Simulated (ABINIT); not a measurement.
# CdTe (F-43m): making up for missing bands

Can a closure trick stand in for empty bands in GW on CdTe (F-43m)?

Calculated with ABINIT 10.8.3; PBE and many-body steps on it, plane waves.

## 1. The structure

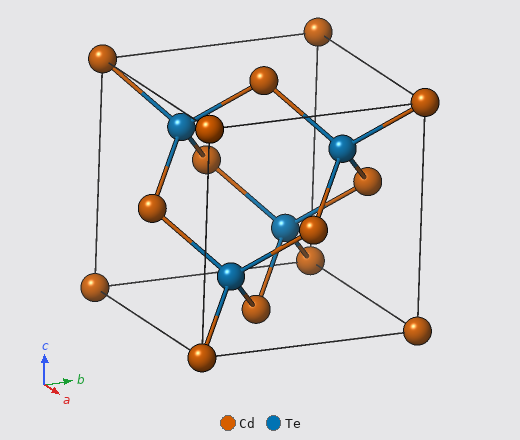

The starting structure, seen slightly off an axis (cadmium orange, tellurium blue). This picture shows the conventional cell, with its axes. Bonds to atoms that aren't drawn are left out. Some periodic images of atoms are drawn too.

As a file:

```cif
data_structure
_symmetry_space_group_name_H-M 'P 1'
_symmetry_Int_Tables_number 1
_cell_length_a 4.5821
_cell_length_b 4.5821
_cell_length_c 4.5821
_cell_angle_alpha 60.000
_cell_angle_beta 60.000
_cell_angle_gamma 60.000
_cell_volume 68.02
loop_
_atom_site_label
_atom_site_type_symbol
_atom_site_fract_x
_atom_site_fract_y
_atom_site_fract_z
_atom_site_occupancy
Cd1 Cd 0.00000 0.00000 0.00000 1
Te2 Te 0.25000 0.25000 0.25000 1
```

The cell and positions come from the Crystallography Open Database and are kept as given unless a step says otherwise. Spin-orbit coupling is left out unless a step names it.

## 2. Empty states on the mesh, 4×4×4 mesh, 247 bands

This step: ABINIT 10.8.3; DFT, PBE, plane waves, norm-conserving pseudopotentials.

The sums over transitions need many empty states on a uniform mesh; this step solves for them.

The input, run.abi:

```
acell 3*1.0 Angstrom
rprim 
  0.000000000000 3.240000000000 3.240000000000
  3.240000000000 0.000000000000 3.240000000000
  3.240000000000 3.240000000000 0.000000000000
ntypat 2
znucl 48 52
natom 2
typat 1 2
xred 
  0.000000000000 0.000000000000 0.000000000000
  0.250000000000 0.250000000000 0.250000000000
pp_dirpath "pseudos"
pseudos "Cd.upf, Te.upf"
ecut 47
ngkpt 4 4 4
nshiftk 1
shiftk 0 0 0
kptopt 1
chksymbreak 0
iscf -2
irdden 1
istwfk *1
nband 247
nbdbuf 22
tolwfr 1e-09
nstep 60
prtvol 0
indata_prefix "in"
outdata_prefix "out"
tmpdata_prefix "tmp"
```

The run is started by

```
OMP_NUM_THREADS=1 mpirun -n 8 abinit run.abi > log
```

Numbers of over 12 decimals in the logs are rounded to 6 here.

Output:

```text
.Version 10.8.3 of ABINIT. v10.8.2 released Aug 2026.

 Symmetries : space group F-4 3 m (#216); Bravais cF (face-center cubic)
[... echo of the input left out ...]
== DATASET  1 ==================================================================
-   mpi_nproc: 8, omp_nthreads: 1 (-1 if OMP is not activated)

--- !DatasetInfo
iteration_state: {dtset: 1, }
dimensions: {natom: 2, nkpt: 8, mband: 247, nsppol: 1, nspinor: 1, nspden: 1, mpw: 7120, }
cutoff_energies: {ecut:  47.0, pawecutdg:  -1.0, }
[...]
4.44637    4.44637    4.45489    4.46349    4.46349    4.49366    4.50476    4.50476
   4.50476    4.52588    4.53144    4.53144    4.54332    4.54332    4.54334    4.55213
   4.55214    4.55216    4.57616    4.57623    4.57668    4.58216    4.58934
 prteigrs : prtvol=0 or 1, do not print more k-points.

== END DATASET(S) ==============================================================
================================================================================

 -outvars: echo values of variables after computation  --------
            nband         247
             nkpt           8
          spgroup         216
 [... the other variables as echoed above ...]

 Calculation completed.
```

The job ended after 3.3 min (8 MPI ranks of Arm Neoverse N1, shared host; peak memory 0.97 GiB).

Numbers from this step:

* gap: 0.7704 eV
* k of the valence top: 0, 0, 0
* k of the conduction bottom: 0, 0, 0
* least direct gap: 0.7704 eV
* k points computed: 8
* lowest point of the top converged band, above the valence top: 110.3691 eV

On this mesh the gap is 0.770 eV.

The density comes from a self-consistent run that is not shown.

## 3. Screening, 4×4×4 mesh, 225 bands, screening to 190.5 eV

The RPA dielectric matrix is built and inverted for each q.

This step: RPA screening on PBE, plane waves, norm-conserving pseudopotentials.

run.abi: that of step 2 with these lines changed.

```diff
@@ -20,10 +20,11 @@
 chksymbreak 0
-iscf -2
-irdden 1
 istwfk *1
-nband 247
-nbdbuf 22
-tolwfr 1e-09
-nstep 60
-prtvol 0
+occopt 1
+irdwfk 1
+optdriver 3
+nband 225
+ecuteps 7
+inclvkb 2
+awtr 1
+symchi 1
 indata_prefix "in"
```

Output:

```text
.Version 10.8.3 of ABINIT. v10.8.2 released Aug 2026.

 Symmetries : space group F-4 3 m (#216); Bravais cF (face-center cubic)
[... echo of the input left out ...]
== DATASET  1 ==================================================================
-   mpi_nproc: 8, omp_nthreads: 1 (-1 if OMP is not activated)

--- !DatasetInfo
iteration_state: {dtset: 1, }
dimensions: {natom: 2, nkpt: 8, mband: 225, nsppol: 1, nspinor: 1, nspden: 1, mpw: 7120, }
cutoff_energies: {ecut:  47.0, pawecutdg:  -1.0, }
electrons: {nelect:   4.40000000E+01, charge:   0.00000000E+00, occopt:   1.00000000E+00, tsmear:   1.00000000E-02, }

 SCREENING: Calculation of the susceptibility and dielectric matrices

 Based on a program developped by R.W. Godby, V. Olevano, G. Onida, and L. Reining.
 Incorporated in ABINIT by V. Olevano, G.-M. Rignanese, and M. Torrent.
.Using double precision arithmetic ; gwpc =  8

[... cell and pseudopotentials left out ...]
--------------------------------------------------------------------------------

 ==== K-mesh for the wavefunctions ====
 Number of points in the irreducible wedge :     8
[... list of points left out ...]
 Together with 24 symmetry operations and time-reversal symmetry
 yields    64 points in the full Brillouin Zone.

 ==== Q-mesh for the screening function ====
 Number of points in the irreducible wedge :     8
[... list of points left out ...]
 Together with 24 symmetry operations and time-reversal symmetry
 yields    64 points in the full Brillouin Zone.

 setmesh: FFT mesh size selected  =    40x   40x   40
          total number of points  =        64000

 vcoul_init : cutoff-mode = AUXILIARY_FUNCTION
 q-points for optical limit:   1
     1)      0.000010    0.000020    0.000030

- screening: taking advantage of time-reversal symmetry
- Maximum band index for partially occupied states nbvw = 22
- Remaining bands to be divided among processors   nbcw = 203
- Number of bands treated by each node ~25

 Number of electrons calculated from density =   44.0000; Expected =   44.0000
 average of density, n =  0.095850
 r_s =    1.3555
 omega_plasma =   29.8642 [eV]

 calculating chi0 at frequencies [eV] :
  1    0.000000E+00    0.000000E+00
  2    0.000000E+00    2.986422E+01

--------------------------------------------------------------------------------
  q-point number  1        q = ( 0.000000, 0.000000, 0.000000) [r.l.u.]
--------------------------------------------------------------------------------
[... chi0 elements left out ...]
 For q-point:  0.000010 0.000020 0.000030
  dielectric constant =  25.8130
  dielectric constant without local fields =  27.0567

  Average fulfillment of the sum rule on Im[epsilon] for q-point    1 :     72.55  [%]
[... wings left out ...]
  q-point number  2        q = ( 0.250000, 0.000000, 0.000000) [r.l.u.]
--------------------------------------------------------------------------------
[... chi0 elements left out ...]
  Average fulfillment of the sum rule on Im[epsilon] for q-point    2 :     80.63  [%]

 [... 6 further q-points ...]
```

It took 7.7 min on 8 MPI ranks; peak memory 4.3 GiB; 61 min of CPU time.

This step gave:

| Item | Value |
| --- | --- |
| ε∞ with local fields, on this mesh, along the program's q direction | 25.81 |
| the same without local fields | 27.06 |
| plasma frequency | 29.86 eV |
| plane waves in the screening matrix | 411 |

Local fields lower ε∞ by 5 %.

## 4. 225 bands

The self-energy is evaluated for the states that the input lists, and the levels follow from it, in one-shot runs by the linearised quasiparticle equation.

This step: G0W0 on PBE, plane waves, norm-conserving pseudopotentials.

run.abi: that of step 3 with these lines changed.

```diff
@@ -23,8 +23,15 @@
 irdwfk 1
-optdriver 3
+optdriver 4
 nband 225
+gwcalctyp 0
+ecutsigx 47
+symsigma 1
+nkptgw 1
+kptgw 
+  0.0000000000 0.0000000000 0.0000000000
+bdgw 
+  20 26
 ecuteps 7
-inclvkb 2
-awtr 1
-symchi 1
+irdscr 1
+ppmodel 1
 indata_prefix "in"
```

Output:

```text
.Version 10.8.3 of ABINIT. v10.8.2 released Aug 2026.

 Symmetries : space group F-4 3 m (#216); Bravais cF (face-center cubic)
[... echo of the input left out ...]
== DATASET  1 ==================================================================
-   mpi_nproc: 8, omp_nthreads: 1 (-1 if OMP is not activated)

--- !DatasetInfo
iteration_state: {dtset: 1, }
dimensions: {natom: 2, nkpt: 8, mband: 225, nsppol: 1, nspinor: 1, nspden: 1, mpw: 7120, }
cutoff_energies: {ecut:  47.0, pawecutdg:  -1.0, }
electrons: {nelect:   4.40000000E+01, charge:   0.00000000E+00, occopt:   1.00000000E+00, tsmear:   1.00000000E-02, }

 SIGMA: Calculation of the GW corrections

 Based on a program developped by R.W. Godby, V. Olevano, G. Onida, and L. Reining.
 Incorporated in ABINIT by V. Olevano, G.-M. Rignanese, and M. Torrent.
.Using double precision arithmetic ; gwpc =  8

[... cell and pseudopotentials left out ...]
--------------------------------------------------------------------------------

 ==== K-mesh for the wavefunctions ====
 Number of points in the irreducible wedge :     8
[... list of points left out ...]
 Together with 24 symmetry operations and time-reversal symmetry
 yields    64 points in the full Brillouin Zone.

 ==== Q-mesh for screening function ====
 Number of points in the irreducible wedge :     8
[... list of points left out ...]
 Together with 24 symmetry operations and time-reversal symmetry
 yields    64 points in the full Brillouin Zone.

 vcoul_init : cutoff-mode = AUXILIARY_FUNCTION
 q-points for optical limit:   1
     1)      0.000010    0.000020    0.000030
 setmesh: FFT mesh size selected  =    54x   54x   54
          total number of points  =       157464

 Number of electrons calculated from density =   44.0000; Expected =   44.0000
 average of density, n =  0.095850
 r_s =    1.3555
 omega_plasma =   29.8642 [eV]

 === KS Band Gaps ===
  >>>> For spin  1
   Minimum direct gap =   0.7703 [eV], located at k-point      :   0.0000  0.0000  0.0000
   Fundamental gap    =   0.7703 [eV], Top of valence bands at :   0.0000  0.0000  0.0000
                                       Bottom of conduction at :   0.0000  0.0000  0.0000
 SIGMA fundamental parameters:
 PLASMON POLE MODEL  1
 number of plane-waves for SigmaX                 7119
 number of plane-waves for SigmaC and W            411
 number of plane-waves for wavefunctions          7119
 number of bands                                   225
 number of independent spin polarizations            1
 number of spinorial components                      1
 number of k-points in IBZ                           8
 number of q-points in IBZ                           8
 number of symmetry operations                      24
 number of k-points in BZ                           64
 number of q-points in BZ                           64
 number of frequencies for dSigma/dE                 9
 frequency step for dSigma/dE [eV]                0.25
 number of omega for Sigma on real axis              0
 max omega for Sigma on real axis  [eV]           0.00
 zcut for avoiding poles [eV]                     0.10

 EPSILON^-1 parameters (SCR file):
 dimension of the eps^-1 matrix on file            411
 dimension of the eps^-1 matrix used               411
 number of plane-waves for wavefunctions          7119
 number of bands                                   225
 number of q-points in IBZ                           8
 number of frequencies                               2
 number of real frequencies                          1
 number of imag frequencies                          1

 matrix elements of self-energy operator (all in [eV])

 Perturbative Calculation

--- !SelfEnergy_ee
iteration_state: {dtset: 1, }
kpoint     : [   0.000,    0.000,    0.000, ]
spin       : 1
KS_gap     :    0.770
QP_gap     :    1.544
Delta_QP_KS:    0.773
data: !SigmaeeData |
     Band     E0 <VxcDFT>   SigX SigC(E0)      Z dSigC/dE  Sig(E)    E-E0       E
       20   5.394 -14.421 -16.441   1.200   0.799  -0.252 -15.076  -0.655   4.739
       21   5.394 -14.421 -16.441   1.200   0.799  -0.252 -15.076  -0.655   4.739
       22   5.394 -14.421 -16.441   1.200   0.799  -0.252 -15.076  -0.655   4.739
       23   6.164 -11.984  -8.100  -3.738   0.811  -0.233 -11.865   0.118   6.283
       24  10.016 -10.133  -5.910  -4.158   0.805  -0.242 -10.081   0.052  10.068
       25  10.016 -10.133  -5.910  -4.158   0.805  -0.242 -10.081   0.052  10.068
       26  10.016 -10.133  -5.910  -4.158   0.805  -0.242 -10.081   0.052  10.068

== END DATASET(S) ==============================================================
================================================================================

 -outvars: echo values of variables after computation  --------
           etotal      0.0000000000E+00
            nband         225
             nkpt           8
          spgroup         216
 [... the other variables as echoed above ...]

 Calculation completed.
```

It took 34 s on 8 MPI ranks; peak memory 3.6 GiB; 4.5 min of CPU time.

This step gave:

```yaml
g0w0_gap_on_the_points_computed: 1.544 eV
starting_gap_on_the_mesh: 0.7704 eV
k_of_the_valence_top: 0, 0, 0
k_of_the_conduction_bottom: 0, 0, 0
z_at_the_valence_top: 0.799
z_at_the_conduction_bottom: 0.811
least_direct_g0w0_gap_on_the_computed_points: 1.544 eV
```

The gap on the mesh goes from 0.77 eV to 1.54 eV, a correction of +0.77 eV.

## 5. Screening, 4×4×4 mesh, 40 bands, screening to 190.5 eV

This step: RPA screening on PBE, plane waves, norm-conserving pseudopotentials.

run.abi: that of step 4 with these lines changed.

```diff
@@ -23,15 +23,8 @@
 irdwfk 1
-optdriver 4
-nband 225
-gwcalctyp 0
-ecutsigx 47
-symsigma 1
-nkptgw 1
-kptgw 
-  0.0000000000 0.0000000000 0.0000000000
-bdgw 
-  20 26
+optdriver 3
+nband 40
 ecuteps 7
-irdscr 1
-ppmodel 1
+inclvkb 2
+awtr 1
+symchi 1
 indata_prefix "in"
```

Output:

```text
.Version 10.8.3 of ABINIT. v10.8.2 released Aug 2026.

 Symmetries : space group F-4 3 m (#216); Bravais cF (face-center cubic)
[... echo of the input left out ...]
== DATASET  1 ==================================================================
-   mpi_nproc: 8, omp_nthreads: 1 (-1 if OMP is not activated)

--- !DatasetInfo
iteration_state: {dtset: 1, }
dimensions: {natom: 2, nkpt: 8, mband: 40, nsppol: 1, nspinor: 1, nspden: 1, mpw: 7120, }
cutoff_energies: {ecut:  47.0, pawecutdg:  -1.0, }
electrons: {nelect:   4.40000000E+01, charge:   0.00000000E+00, occopt:   1.00000000E+00, tsmear:   1.00000000E-02, }

 SCREENING: Calculation of the susceptibility and dielectric matrices

 Based on a program developped by R.W. Godby, V. Olevano, G. Onida, and L. Reining.
 Incorporated in ABINIT by V. Olevano, G.-M. Rignanese, and M. Torrent.
.Using double precision arithmetic ; gwpc =  8

[... cell and pseudopotentials left out ...]
--------------------------------------------------------------------------------

 ==== K-mesh for the wavefunctions ====
 Number of points in the irreducible wedge :     8
[... list of points left out ...]
 Together with 24 symmetry operations and time-reversal symmetry
 yields    64 points in the full Brillouin Zone.

 ==== Q-mesh for the screening function ====
 Number of points in the irreducible wedge :     8
[... list of points left out ...]
 Together with 24 symmetry operations and time-reversal symmetry
 yields    64 points in the full Brillouin Zone.

 setmesh: FFT mesh size selected  =    40x   40x   40
          total number of points  =        64000

 vcoul_init : cutoff-mode = AUXILIARY_FUNCTION
 q-points for optical limit:   1
     1)      0.000010    0.000020    0.000030

- screening: taking advantage of time-reversal symmetry
- Maximum band index for partially occupied states nbvw = 22
- Remaining bands to be divided among processors   nbcw = 18
- Number of bands treated by each node ~2

 Number of electrons calculated from density =   44.0000; Expected =   44.0000
 average of density, n =  0.095850
 r_s =    1.3555
 omega_plasma =   29.8642 [eV]

 calculating chi0 at frequencies [eV] :
  1    0.000000E+00    0.000000E+00
  2    0.000000E+00    2.986422E+01

--------------------------------------------------------------------------------
  q-point number  1        q = ( 0.000000, 0.000000, 0.000000) [r.l.u.]
--------------------------------------------------------------------------------
[... chi0 elements left out ...]
 For q-point:  0.000010 0.000020 0.000030
  dielectric constant =  25.4174
  dielectric constant without local fields =  26.9033

  Average fulfillment of the sum rule on Im[epsilon] for q-point    1 :     15.71  [%]
[... wings left out ...]
  q-point number  2        q = ( 0.250000, 0.000000, 0.000000) [r.l.u.]
--------------------------------------------------------------------------------
[... chi0 elements left out ...]
  Average fulfillment of the sum rule on Im[epsilon] for q-point    2 :     26.21  [%]

 [... 6 further q-points ...]
```

Wall time 51 s (8 MPI ranks); peak memory 2.7 GiB.

This step gave:

| Property | Result |
| --- | --- |
| ε∞ with local fields, on this mesh, along the program's q direction | 25.42 |
| the same without local fields | 26.90 |
| plasma frequency | 29.86 eV |
| plane waves in the screening matrix | 411 |

[end of part 1 of 2]

[Paths, hosts, dates, memory and timing lines, banners, echoed tables and standing remarks are left out of the program output.]

[Logs are printed without paths, hosts, clocks, repeated set-up lines and the standing remarks that a program may print on its own settings, such as how far it seeks lower states.]

[Runs of the session that timed out or met a known fault of the program may be left out.]

[Hosts, paths, dates, database ids (printed as entryN), source tags and the programs' standing remarks are cut or masked in the printed files.]

[G0W0 gaps are taken among the corrected bands and points alone; a level outside them can change the order at an edge.]

[Where the unnamed code stands beside ABINIT at settings called matched, ABINIT's density can come from a denser mesh and the files from another edition; pairs whose starting gaps differed by over 0.03 eV were left out, so agreement reads better than it is.]
